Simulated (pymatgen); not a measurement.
# Powder pattern of TaP

TaP is tetragonal, space group I4₁md (No. 109). The neutron powder pattern was calculated from the crystal structure from 5° to 60° for neutrons of 1.225 Å (kinematic theory, the nuclei alone scatter, the atoms at rest). Lines under 0.5 % of the strongest are left out.

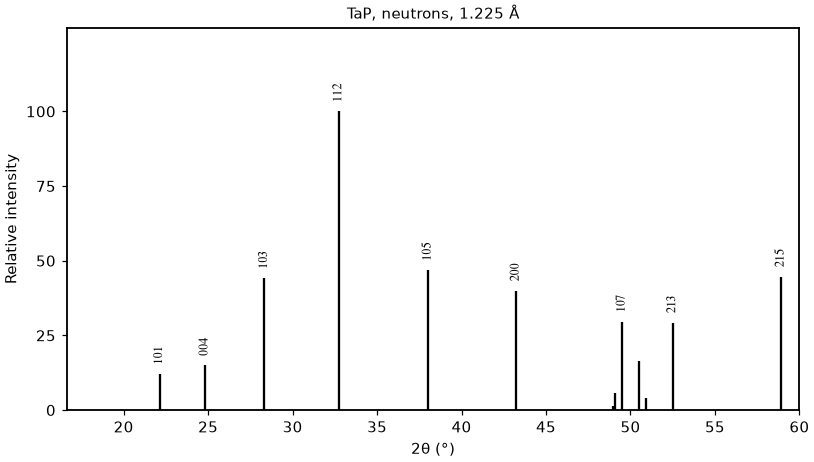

**Which spacing of lattice planes gives the strongest line?** d = λ / (2 sin θ) = 1.2250 / (2 × sin 16.370°) = 2.173 Å; the planes are (112).

**Where would the line at 28.34° stand with neutrons of 1.8 Å?** The spacing stays at 2.502 Å, so sin θ = 1.8 / (2 × 2.502) = 0.3597 and 2θ = 42.2°.

**(200) stands at 43.24° and (004) at 24.82°. What are a and c of this tetragonal cell?** (200) gives a = d√(h² + k²) = 1.663 × 2.000 = 3.32 Å; (004) gives c = 4d = 4 × 2.850 = 11.40 Å.

**How many lines reach a fifth of the strongest?** Seven: at 28.3°, 32.7°, 38.0°, 43.2°, 49.5°, 52.5° and 58.9°.

Measured cost: 1.5 s on 1 thread of Arm Neoverse V1, shared host (pymatgen, neutron powder pattern, TaP).
